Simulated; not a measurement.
# CsBr (Pm-3m): phonons at finite temperature

Aim: the vibrations and stability of CsBr with thermal and zero-point motion included.

Program: an electronic-structure code. Level of theory: DFT LDA, scalar-relativistic, plane waves, PAW. Results are calculated unless marked as measured.

The database entry behind the starting cell differs from later determinations by our own check (0.1 to 0.3 % short, probably kX units), so it need not match the best structure at ambient conditions.

**1. The structure**

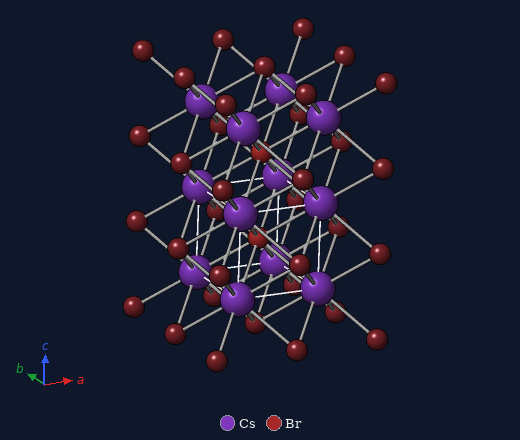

The cell as given, slightly off an axis (caesium purple, bromine red). 1×1×2 cells are drawn. Some periodic images of atoms are drawn too.

**2. Probe on a coarse mesh**

A cheap single point shows whether the cell is a metal or an insulator and how far it is from rest; that sets the k-mesh and the occupations of what follows.

input.yaml reads:

```yaml
crystal:
  lattice:
    - [4.286, 0.0, 0.0]
    - [0.0, 4.286, 0.0]
    - [0.0, 0.0, 4.286]
  atoms:
    - { symbol: Cs, position: [0.0, 0.0, 0.0] }
    - { symbol: Br, position: [0.5, 0.5, 0.5] }
kpoints:
  mp_grid: { grid: [4, 4, 4] }
hamiltonian:
  xc: lda
scf:
  occupations: { method: gaussian, width: 0.1 }
output:
  forces: true
  stress: true
  eigenvalues: true
```

Launch:

```sh
> dft run input.yaml --threads 18 --pin off --max-ram 92160MiB --backend cuda --events-out ev --progress --plain --runs-dir out --max-vram 78GiB
```

Numbers of over 12 decimals in the logs are rounded to 6 here.

What it wrote:

```text
Engine: dft, aarch64-unknown-linux-gnu
Pseudopotentials: kind: paw
Pseudopotential: Cs, paw, valence charge 9, recommended cutoff 420 eV (normal), Cs.paw
Pseudopotential: Br, paw, valence charge 7, recommended cutoff 420 eV (normal), Br.paw
Functional definition: SPW92
  exchange = slater_x
  correlation = pw_c
device memory: the entry about to start is reckoned to put 4.1 GiB on a device that reports 175.0 GiB free (of which the cap on the GPU budget leaves the run 78.0 GiB)
GPU FFT provider: cuFFT
GPU libraries: cuBLAS 13.8.1, cuFFT 12.4.0, cuSOLVER 12.3.2
GPU matrix products: emulated (plane waves: as basis.precision tells), large ones in fixed point in workspaces of 1.00 GiB
Crystal: 2 atoms, lattice volume = 78.733 Å³
Basis set: ecut = 420 eV, 1551 PW (Γ)
Bands: 12, of which v1, the nominal top of the filled ones, is band 8 counted from 1 (7 counted from 0)
Symmetry: 48 space group operations
Space group: Pm-3m (ITA 221), of the structure as read, at distance tolerance 4.3e-5 Å
k-points: 10 of 64
Non-local potential: Cs, projectors of the file, l = 0: 3, l = 1: 2, l = 2: 2, l = 3: 2
Non-local potential: Br, projectors of the file, l = 0: 2, l = 1: 2, l = 2: 2
PAW form: soft (Blöchl's): semilocal exchange-correlation on the pseudo side does not see the compensation charge
PAW frozen core: Cs, regenerated for the run's functional, and the local potential with it (the file was generated under x = pbe(κ = 0.804, μ = 0.219515), c = pbe(β = 0.066725))
PAW frozen core: Br, regenerated for the run's functional, and the local potential with it (the file was generated under x = pbe(κ = 0.804, μ = 0.219515), c = pbe(β = 0.066725))
PAW one-centre angular grid: Cs, 194 points (default); XC on 64 Gauss nodes
PAW one-centre angular grid: Br, 110 points (default); XC on 64 Gauss nodes
Initial density: superposition of atomic densities (neutral atoms: chi_scale 0, normalization atom), corrected by the library's trained network
Initial wavefunctions: pseudopotential atomic-orbital guess
GPU buffer pool allocated for 27000 grid points (all kernels)
GPU transforms: local potential and band sums: pruned to the plane-wave sphere, on 30×30×30
Functional: x = slater, c = lda
SCF iter   1: F=—  HF=-8202.338388 eV  |F-HF|=—  |Δ(HF+E_count)|=         —  Δρ=3.73e-3  dr2=8.19e-3  ethr=1.77e-3  ⟨swp⟩=7.0  Hψ=800  notcnv=0
preconditioner: auto → Resta (q_TF=auto, 2.092 Å⁻¹)  ε∞=2.8  [insulator: Δε(μ)=4.088 eV  Ē_g=11.523 eV  σ=0.100 eV  W_gap=1.00  n_scr=18 (ndim 8)  ℏωp=15.7 eV  f_vac=0.000  D(μ)=0.00/eV (n_scr^D=0)  ε∞_Penn≈2.8]
SCF iter   2: F=—  HF=-8202.336878 eV  |F-HF|=—  |Δ(HF+E_count)|=   1.51e-3  Δρ=2.10e-3  dr2=2.75e-3  ethr=5.12e-5  ⟨swp⟩=2.2  Hψ=246  notcnv=0
SCF iter   3: F=—  HF=-8202.336475 eV  |F-HF|=—  |Δ(HF+E_count)|=   4.02e-4  Δρ=2.07e-4  dr2=3.29e-5  ethr=1.72e-5  ⟨swp⟩=2.1  Hψ=155  notcnv=0
SCF iter   4: F=—  HF=-8202.336489 eV  |F-HF|=—  |Δ(HF+E_count)|=   1.37e-5  Δρ=5.64e-5  dr2=4.69e-6  ethr=2.05e-7  ⟨swp⟩=2.0  Hψ=191  notcnv=0
SCF iter   5: F=—  HF=-8202.336489 eV  |F-HF|=—  |Δ(HF+E_count)|=   4.68e-7  Δρ=1.56e-5  dr2=2.06e-7  ethr=2.93e-8  ⟨swp⟩=2.2  Hψ=175  notcnv=0
SCF iter   6: F=-8202.336489 eV  HF=-8202.336489 eV  |F-HF|=4.87e-10  |Δ(HF+E_count)|=   1.30e-7  Δρ=1.76e-6  dr2=2.82e-9  ethr=6.25e-10  ⟨swp⟩=6.7  Hψ=665  notcnv=0
SCF 1 converged in 6 iterations: F = -8202.336489 eV  dr2 = 2.82e-9
  greatest PAW one-centre occupation: 0.928 electrons in one spin orbital (limit 2), on the Cs atom at site 0 (counted from 0), in its partial waves of l = 0
SCF converged after 6 iterations
Free energy (F): -8202.336489 eV
Harris-Foulkes:  -8202.336489 eV  (|F-HF|=4.87e-10)
Internal energy: -8202.336489 eV  (E = F + TS)
E sigma→0 (E₀):  -8202.336489 eV
Fermi energy:    4.871898 eV
--- Per-component energies (eV) ---
  E_band       = -61.713570
  E_kinetic    = 276.938482
  E_local      = -417.316430  (includes V_loc(G=0)·N_el)
  E_nonlocal   = 104.215578
  E_hartree    = 121.208555
  E_xc         = -434.952461
  E_vxc        = -232.673840  (∫ρ·V_xc dr)
  E_paw        = -7063.559762  (= ΣΔE_a)
  E_vpaw       = -35.293597  (= ΣTr[D̂ρ^β])
  E_aug_tail   = -0.000001  (compensation charges beyond the density's cutoff)
  E_ewald      = -789.347517
  E_core_change = 0.477068  (= ΣΔE_core)
  E_smearing   = -0.000000  (= −TS)
  E_closure    = 0.000000  (closes the sum)
  Σ components = -8202.336489   (vs F -8202.336489, Δ=0.00e0)
--- Forces (eV/Å), atoms counted from 1 ---
  atom   1  Cs     0.00000000     0.00000000     0.00000000
  atom   2  Br     0.00000000     0.00000000     0.00000000
  max |Σ_I F_I| component: 6.57e-31 eV/Å
--- Stress (GPa, compression-positive) ---
       -1.668039      -0.000000       0.000000
       -0.000000      -1.668039       0.000000
        0.000000       0.000000      -1.668039
  P = ⅓ Tr σ = -1.6680 GPa (-16.680 kbar)
--- Band table (eV; the first three rows and the last of 10) ---
  k-point 0: bands = [... 4 lower, -3.4972, 2.8043, 2.8043, 2.8043, 6.9366, 7.4959, 7.4959, 11.8828]
  k-point 1: bands = [... 4 lower, -3.4415, 2.0020, 2.6976, 2.6976, 7.8837, 8.2876, 8.7655, 11.5860]
  k-point 2: bands = [... 4 lower, -3.3838, 1.4099, 2.5856, 2.5856, 8.5234, 9.8734, 10.2765, 10.7195]
  k-point 9: bands = [... 4 lower, -3.9234, 1.5801, 1.5801, 1.5801, 11.0010, 11.0010, 11.0010, 11.6941]
```

It took 0.9 s on 1 × NVIDIA GB200 with 18 threads of Arm Neoverse V2, shared host; peak memory 0.92 GiB; 1.8 s of CPU time.

In the SCF lines HF is the Harris–Foulkes energy and dr2 the Hartree energy of the density residual, in eV; the loop may stop once dr2 is under the threshold and the program's other checks hold. Hψ counts applications of the Hamiltonian.

A gap read on the k-mesh alone can miss the band edges.

Numbers from this step:

- pressure: -1.668 GPa
- gap on the k-mesh: 4.132 eV
- volume per atom: 39.37 Å³/atom

The start is under -1.7 GPa at this level and looks like an insulator or semiconductor on this mesh.

**3. Finding the static equilibrium**

The vibrations must be taken about the equilibrium of this functional, not about the starting cell, so the structure is relaxed.

input.yaml, the sections that differ from step 2:

```yaml
kpoints:
  mp_grid: { grid: [6, 6, 6] }
scf:
  occupations: { method: gaussian, width: 0.02 }
relax:
  adjacent_minimum: "off"
  f_tol: 0.005
  max_steps: 80
  cell: { stress_tol: 0.05 }
# crystal, hamiltonian, output: as in step 2
```

What it wrote:

```text
[...]
Crystal: 2 atoms, lattice volume = 78.733 Å³
Basis set: ecut = 420 eV, 1551 PW (Γ)
Bands: 12, of which v1, the nominal top of the filled ones, is band 8 counted from 1 (7 counted from 0)
Symmetry: 48 space group operations
[...]
k-points: 20 of 216
[...]
SCF iter   1: F=—  HF=-8202.339729 eV  |F-HF|=—  |Δ(HF+E_count)|=         —  Δρ=3.72e-3  dr2=8.02e-3  ethr=1.77e-3  ⟨swp⟩=6.7  Hψ=1706  notcnv=0
[...]
SCF iter   2: F=—  HF=-8202.338359 eV  |F-HF|=—  |Δ(HF+E_count)|=   1.37e-3  Δρ=2.12e-3  dr2=2.97e-3  ethr=5.01e-5  ⟨swp⟩=2.4  Hψ=571  notcnv=0
[...]
SCF iter   6: F=-8202.337926 eV  HF=-8202.337926 eV  |F-HF|=8.37e-10  |Δ(HF+E_count)|=   2.10e-7  Δρ=1.63e-6  dr2=1.66e-9  ethr=6.25e-10  ⟨swp⟩=6.3  Hψ=1453  notcnv=0
SCF 1 converged in 6 iterations: F = -8202.337926 eV  dr2 = 1.66e-9
[...]
relax step   1: F+E_penalty+E_count = -8202.33792641 eV  Δ(F+E_penalty+E_count) = +0.000e0 eV  max|allowed force component| = 3.447e-24 eV/Å  Δτ_max = 0.0000 Å  P = -1.677 GPa  Ω = 78.733 Å³  (6 SCF iters, dr2 threshold 1.00e-7 eV, accepted)
[...]
Crystal: 2 atoms, lattice volume = 75.284 Å³
Basis set: ecut = 420 eV, 1419 PW (Γ)
[...]
iter 1 solved again at ethr=6.20e-6 eV; its pass at ethr=3.10e-3 eV (dr2=9.93e-4 eV) is discarded
[...]
SCF iter   2: F=—  HF=-8202.368208 eV  |F-HF|=—  |Δ(HF+E_count)|=   3.90e-4  Δρ=3.52e-4  dr2=2.15e-4  ethr=6.20e-6  ⟨swp⟩=2.1  Hψ=285  notcnv=0
[...]
SCF iter   5: F=-8202.368131 eV  HF=-8202.368131 eV  |F-HF|=4.07e-10  |Δ(HF+E_count)|=   7.50e-8  Δρ=2.30e-6  dr2=5.58e-9  ethr=8.06e-10  ⟨swp⟩=2.5  Hψ=847  notcnv=0
SCF 2 converged in 5 iterations: F = -8202.368131 eV  dr2 = 5.58e-9
relax step   2: F+E_penalty+E_count = -8202.36813083 eV  Δ(F+E_penalty+E_count) = -3.020e-2 eV  max|allowed force component| = 2.100e-25 eV/Å  Δτ_max = 0.0000 Å  P = -1.076 GPa  Ω = 75.284 Å³  energy of the carried Pulay correction = +2.390e-4 eV  (5 SCF iters, dr2 threshold 2.00e-7 eV, accepted)
[...]
Crystal: 2 atoms, lattice volume = 69.812 Å³
[...]
SCF iter   5: F=-8202.382852 eV  HF=-8202.382852 eV  |F-HF|=1.12e-8  |Δ(HF+E_count)|=   8.22e-7  Δρ=9.05e-6  dr2=4.79e-8  ethr=1.25e-9  ⟨swp⟩=5.0  Hψ=1464  notcnv=0
SCF 3 converged in 5 iterations: F = -8202.382852 eV  dr2 = 4.79e-8
relax step   3: F+E_penalty+E_count = -8202.38285221 eV  Δ(F+E_penalty+E_count) = -1.472e-2 eV  max|allowed force component| = 5.859e-25 eV/Å  Δτ_max = 0.0000 Å  P = +0.352 GPa  Ω = 69.812 Å³  energy of the carried Pulay correction = +6.412e-4 eV  (5 SCF iters, dr2 threshold 2.00e-7 eV, accepted)
[...]
relax step   4: F+E_penalty+E_count = -8202.38398340 eV  Δ(F+E_penalty+E_count) = -1.131e-3 eV  max|allowed force component| = 1.793e-25 eV/Å  Δτ_max = 0.0000 Å  P = +0.008 GPa  Ω = 70.908 Å³  energy of the carried Pulay correction = +5.583e-4 eV  (4 SCF iters, dr2 threshold 2.00e-7 eV, accepted)
[...]
SCF iter   1: F=—  HF=-8202.383364 eV  |F-HF|=—  |Δ(HF+E_count)|=         —  Δρ=6.94e-5  dr2=4.91e-7  ethr=1.15e-6  ⟨swp⟩=3.0  Hψ=2400  notcnv=0
eigensolver tolerance schedule: the retry pair's looser diagonalisation over-reported the residual by 373.79 of it (diagonalisation noise at 0.16 of the residual, at the tolerance the schedule requests for it); recorded, not acted on — ethr = c·dr2/N_el stays at c = 1.0e-1
[...]
SCF iter   2: F=—  HF=-8202.383395 eV  |F-HF|=—  |Δ(HF+E_count)|=   3.07e-5  Δρ=3.56e-5  dr2=1.27e-7  ethr=3.07e-9  ⟨swp⟩=3.2  Hψ=481  notcnv=0
[...]
SCF iter   6: F=-8202.383395 eV  HF=-8202.383395 eV  |F-HF|=1.09e-11  |Δ(HF+E_count)|=  3.64e-11  Δρ=9.57e-8  dr2=9.03e-12  ethr=1.00e-12  ⟨swp⟩=6.0  Hψ=1086  notcnv=0
SCF 5 converged in 6 iterations: F = -8202.383395 eV  dr2 = 9.03e-12
relax step   5: F+E_penalty+E_count = -8202.38339512 eV  Δ(F+E_penalty+E_count) = +5.883e-4 eV  max|allowed force component| = 3.366e-28 eV/Å  Δτ_max = 0.0000 Å  P = +0.010 GPa  Ω = 70.908 Å³  stress off target by 9.65e-3 GPa  SCF on the basis re-selected at this cell (its energy is not comparable with the rows above)  (6 SCF iters)
basis re-selected at this cell: Δ(F+E_penalty+E_count) = +5.883e-4 eV, ΔP = +0.001 GPa vs the last step (what re-selecting the basis moved, of the pressure what is left beyond the Pulay correction that the steps carried, after the strain that the cell walked since its last selection, with what the two solves' SCF thresholds leave and, on support functions, any second-order correction that the steps lacked; it is no m [...]
SCF converged after 6 iterations
Free energy (F): -8202.383395 eV
[...]
Internal energy: -8202.383395 eV  (E = F + TS)
E sigma→0 (E₀):  -8202.383395 eV
Fermi energy:    6.040454 eV
[...]
--- Stress (GPa, compression-positive) ---
        0.009646       0.000000       0.000000
        0.000000       0.009646      -0.000000
        0.000000      -0.000000       0.009646
  P = ⅓ Tr σ = 0.0096 GPa (0.096 kbar)
--- Band table (eV; the first three rows and the last of 20) ---
  k-point 0: bands = [... 4 lower, -2.3957, 3.7767, 3.7767, 3.7767, 8.3042, 8.3042, 8.3298, 13.1566]
  k-point 1: bands = [... 4 lower, -2.3551, 3.2495, 3.6975, 3.6975, 8.4997, 9.0165, 9.1036, 12.9521]
  k-point 2: bands = [... 4 lower, -2.2707, 2.4491, 3.5326, 3.5326, 9.0302, 10.5353, 10.7344, 12.4696]
  k-point 19: bands = [... 4 lower, -2.9384, 2.2412, 2.2412, 2.2412, 12.4745, 12.4745, 12.4745, 13.1984]
--- Relaxed structure (4 steps of the walk, 4 accepted, 1 SCFs on fresh bases) ---
  F+E_penalty+E_count = -8202.38339512 eV   max|allowed force component| = 3.366e-28 eV/Å   (the final SCF, on the basis selected at the relaxed cell)
  cell:  # Å, volume = 70.9075 Å³
    - [4.139020, 0, 0]
    - [0, 4.139020, 0.0]
    - [0, 0.0, 4.139020]
  atoms:
    - { symbol: Cs, position: [0, 0, 0] }
    - { symbol: Br, position: [0.5, 0.5, 0.5] }
```

Elapsed: 2.6 s, on 1 × NVIDIA GB200 with 18 threads; peak memory 1 GiB.

Step by step:

```tsv
step	energy less that of the first step (eV)	largest force component (eV/Å)	pressure (GPa)	volume (Å³)
1	0.0000	0.0000	-1.68	78.73
2	-0.0302	0.0000	-1.08	75.28
3	-0.0449	0.0000	0.35	69.81
4	-0.0461	0.0000	0.01	70.91
5*	-0.0455	0.0000	0.01	70.91
```

Relaxation steps marked * repeat the geometry before them on a plane-wave basis chosen anew for their cell, so energy and pressure can jump there.

Forces are held to the 48 operations that the run works with; a distortion that breaks them can't arise in this run.

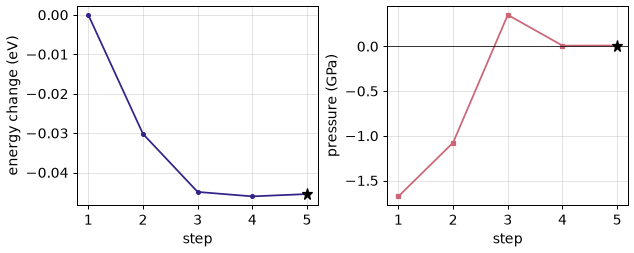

Energy and pressure along the relaxation. Stars mark steps on a basis chosen anew.

```tsv
conventional cell, symmetrised	before	after	change
a (Å)	4.286	4.139	-3.4 %
b (Å)	4.286	4.139	-3.4 %
c (Å)	4.286	4.139	-3.4 %
volume (Å³/atom)	39.37	35.45	-9.9 %
```

Final coordinates:

```xyz
2
Lattice="4.1390 0.0000 0.0000 0.0000 4.1390 0.0000 0.0000 0.0000 4.1390" Properties=species:S:1:pos:R:3 pbc="T T T"
Cs    0.0000    0.0000    0.0000
Br    2.0695    2.0695    2.0695
```

Numbers from this step:

```
pressure          : 0.009646 GPa
gap on the k-mesh : 4.528 eV
volume per atom   : 35.45 Å³/atom
```

The relaxation ends with a pressure of 0.01 GPa.

**4. A second relaxation**

The relaxation is run once more from where the first one ended, as the script does after a large change of volume or of the gap, with mesh and occupations reviewed.

Changes to input.yaml since step 3:

```diff
@@ -2,5 +2,5 @@
   lattice:
-    - [4.286, 0.0, 0.0]
-    - [0.0, 4.286, 0.0]
-    - [0.0, 0.0, 4.286]
+    - [4.1390196403, 0.0, 0.0]
+    - [0.0, 4.1390196403, 0.0]
+    - [0.0, 0.0, 4.1390196403]
   atoms:
```

What it wrote:

```text
[...]
GPU FFT provider: cuFFT
GPU libraries: cuBLAS 13.8.1, cuFFT 12.4.0, cuSOLVER 12.3.2
[...]
Crystal: 2 atoms, lattice volume = 70.908 Å³
Basis set: ecut = 420 eV, 1357 PW (Γ)
Bands: 12, of which v1, the nominal top of the filled ones, is band 8 counted from 1 (7 counted from 0)
Symmetry: 48 space group operations
[...]
k-points: 20 of 216
[...]
k-point 19: bands = [... 4 lower, -2.9384, 2.2412, 2.2412, 2.2412, 12.4745, 12.4745, 12.4745, 13.1984]
--- Relaxed structure (1 steps of the walk, 1 accepted, 1 SCFs on fresh bases) ---
[...]
cell:  # Å, volume = 70.9075 Å³
    - [4.1390196403, 0.0, 0.0]
    - [0.0, 4.1390196403, 0.0]
    - [0.0, 0.0, 4.1390196403]
  atoms:
    - { symbol: Cs, position: [0.0, 0.0, 0.0] }
    - { symbol: Br, position: [0.5, 0.5, 0.5] }
[key lines of the parts left out:]
SCF converged after 5 iterations
Free energy (F): -8202.383395 eV
Fermi energy:    6.040454 eV
P = ⅓ Tr σ = 0.0096 GPa (0.096 kbar)
```

Elapsed: 1.5 s, on 1 × NVIDIA GB200 with 18 threads; peak memory 0.98 GiB; 2.6 s of CPU time.

Little changed from the start: no atom moved by 0.005 Å and no cell edge by 0.1 %.

This step gave:

| Property | Result |
| --- | --- |
| pressure | 0.009644 GPa |

**5. Tight relaxation**

The thresholds are tightened for a last relaxation ahead of the phonons, and where mesh or smearing change with them the cell follows.

input.yaml, the sections that differ from step 4:

```yaml
scf:
  occupations: { method: fixed }
relax:
  adjacent_minimum: "off"
  f_tol: 0.001
  max_steps: 60
  cell: { stress_tol: 0.01 }
# crystal, kpoints, hamiltonian, output: as in step 4
```

What it wrote:

```text
[...]
GPU FFT provider: cuFFT
GPU libraries: cuBLAS 13.8.1, cuFFT 12.4.0, cuSOLVER 12.3.2
[...]
Crystal: 2 atoms, lattice volume = 70.908 Å³
Basis set: ecut = 420 eV, 1357 PW (Γ)
Bands: 12, of which v1, the nominal top of the filled ones, is band 8 counted from 1 (7 counted from 0)
Symmetry: 48 space group operations
[...]
k-points: 20 of 216
[...]
k-point 19: bands = [... 4 lower, -2.9384, 2.2412, 2.2412, 2.2412, 12.4745, 12.4745, 12.4745, 13.1984]
--- Relaxed structure (1 steps of the walk, 1 accepted, 1 SCFs on fresh bases) ---
[...]
cell:  # Å, volume = 70.9075 Å³
    - [4.1390196403, 0.0, 0.0]
    - [0.0, 4.1390196403, 0.0]
    - [0.0, 0.0, 4.1390196403]
  atoms:
    - { symbol: Cs, position: [0.0, 0.0, 0.0] }
    - { symbol: Br, position: [0.5, 0.5, 0.5] }
[key lines of the parts left out:]
SCF converged after 6 iterations
Free energy (F): -8202.383395 eV
Fermi energy:    3.776670 eV
P = ⅓ Tr σ = 0.0096 GPa (0.096 kbar)
```

It took 1.4 s on 1 × NVIDIA GB200 with 18 threads; peak memory 0.98 GiB.

Little changed from the start: no atom moved by 0.005 Å and no cell edge by 0.1 %.

Numbers from this step:

- pressure: 0.009643 GPa

The residual pressure is 0.0096 GPa, small enough for phonons.

[end of part 1 of 2]

[Logs are printed without paths, hosts, clocks, repeated set-up lines and the standing remarks that a program may print on its own settings, such as how far it seeks lower states.]

[Hosts, paths, dates, database ids (printed as entryN), source tags and the programs' standing remarks are cut or masked in the printed files.]

[A step with changed settings may run another functional than the one named; its input shows which.]
